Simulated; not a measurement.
# Birefringence of LiTaO₃

LiTaO₃, trigonal, space group R3c (No. 161); a = 5.154 Å and c = 13.783 Å. The program computed the response with PBE, for independent particles, on a mesh of 6 × 6 × 6 k-points.

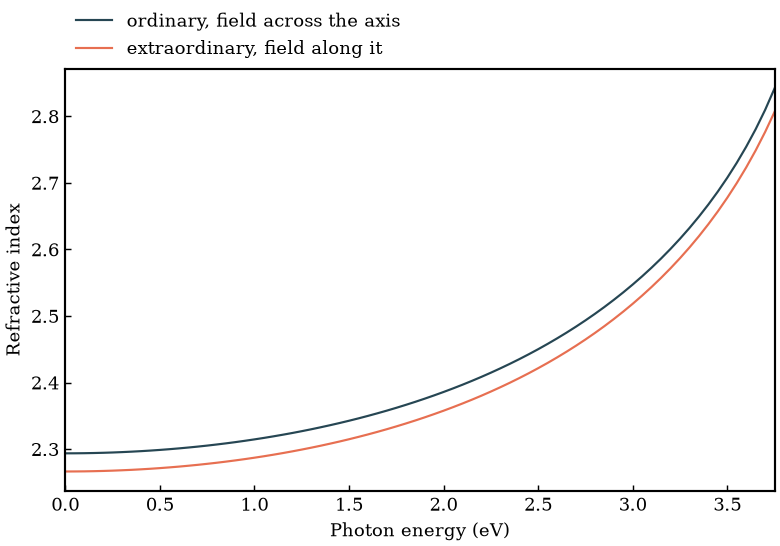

```
photon energy (eV)  ordinary  extraordinary  difference
                 0     2.294          2.266      −0.028
                 1     2.315          2.287      −0.028
                 2     2.386          2.358      −0.028
                 3     2.547          2.518      −0.029
```

In this calculation the crystal is optically negative below the gap: light polarised along the optic axis sees the lower index, and the difference far below the gap is −0.028. At 3.7 eV, just below the smallest vertical gap on the mesh of 3.93 eV, it is −0.033. The run leaves out local fields, which act differently on the two directions, so the difference may come out otherwise with them.

Small bumps, above all near the onset, can be left over from the k-mesh. Excitons, which would raise the index near the gap, are left out. PBE as a rule gives too small a gap, and with it too large a refractive index. Spin–orbit coupling, sizeable for Ta, isn't included.

Run time: 44 s on 4 threads of Intel Xeon at 2.70GHz, shared host (SCF and optical response, PBE, LiTaO3, 10 atoms, k-mesh 6×6×6, cutoff 420 eV, dense mesh 6×6×6).
